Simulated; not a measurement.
## Electronic structure of FeCo₃ in real space

```
Fe Co
1.0
     3.53570    0.00000    0.00000
     0.00000    3.53570    0.00000
     0.00000    0.00000    3.53570
Fe Co
1 3
Cartesian
  0.0000 0.0000 0.0000
  1.7679 1.7679 0.0000
  1.7679 0.0000 1.7679
  0.0000 1.7679 1.7679
```

Space group Pm-3m; a structure from a database of computed crystals, not necessarily the ambient phase; spin-polarised.

The calculation used DFT PBE, scalar-relativistic, plane waves, PAW.

Core electrons are frozen (PAW), and the valence fields are smoothed inside the atomic spheres.

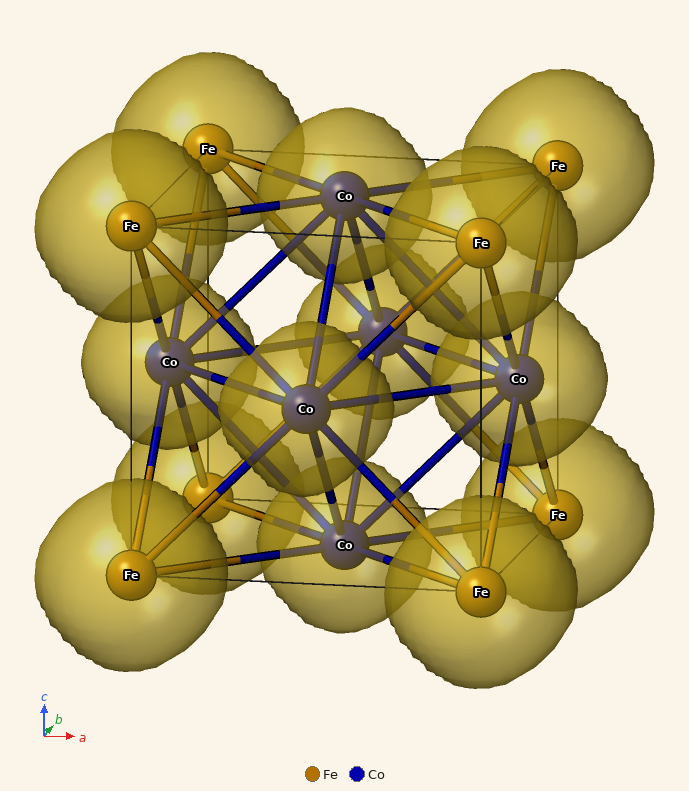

Figure 1. Isosurfaces of the spin density (up minus down) at +0.1 (yellow) and −0.1 e/Å³ (cyan), seen slightly off an axis. Sticks mark near contacts.

### Which atoms carry the moments, and with what signs?

The spin density sits on Fe: +2.6 μB; Co: +1.7 μB (×3) in one cell of 4 atoms: parallel moments (a ferromagnetic arrangement) in this solution. The cell of the calculation (4 atoms) carries 7.4 μB of net spin moment. Only one sign reaches the isovalue.

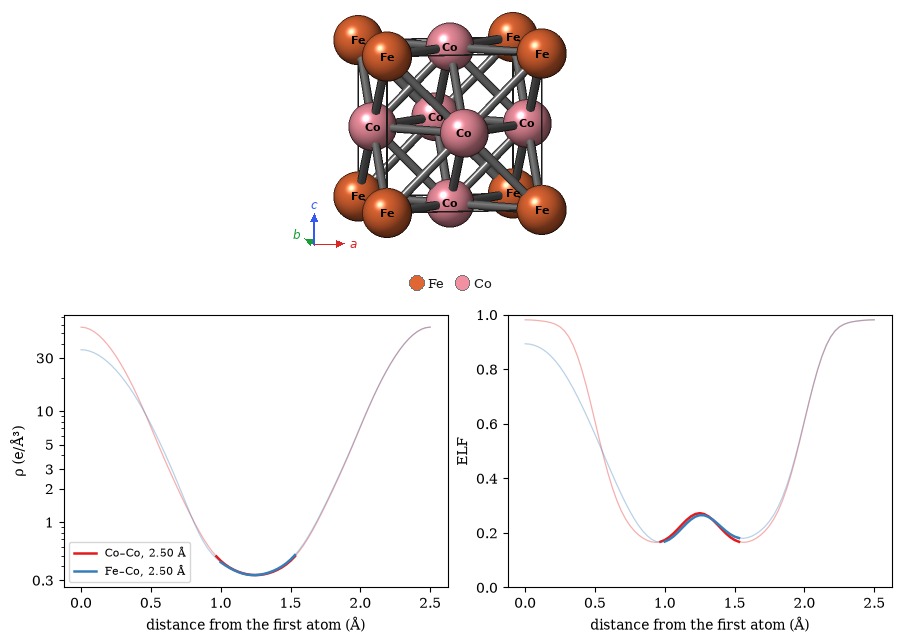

Figure 2. Valence pseudo-density and ELF along straight lines between neighbouring atoms. Thin, pale parts lie inside the atomic spheres. The structure is drawn too.

### Compare the contacts.

Co–Co (2.50 Å): ρ at the midpoint is about 0.33 e/Å³; the ELF is about 0.25 at the midpoint (no localised pair shows between them).
Fe–Co (2.50 Å): the density is about 0.33 e/Å³ at the midpoint; the ELF is about 0.25 at the midpoint: no shared electron pair shows on this line.

### Does the calculation give a band gap?

It is gapless in this calculation (a metal or semimetal).

Timing: the PBE single point behind this (4 atoms in its input) took 32 s of wall time on one thread of Intel Xeon at 2.7 GHz, with a peak memory of 0.62 GiB. The command was `dft run input.yaml --threads 1 --pin off --max-ram 2560MiB --backend cpu --events-out ev --progress --plain --runs-dir out`. The host was shared with other jobs. The program was a development build.
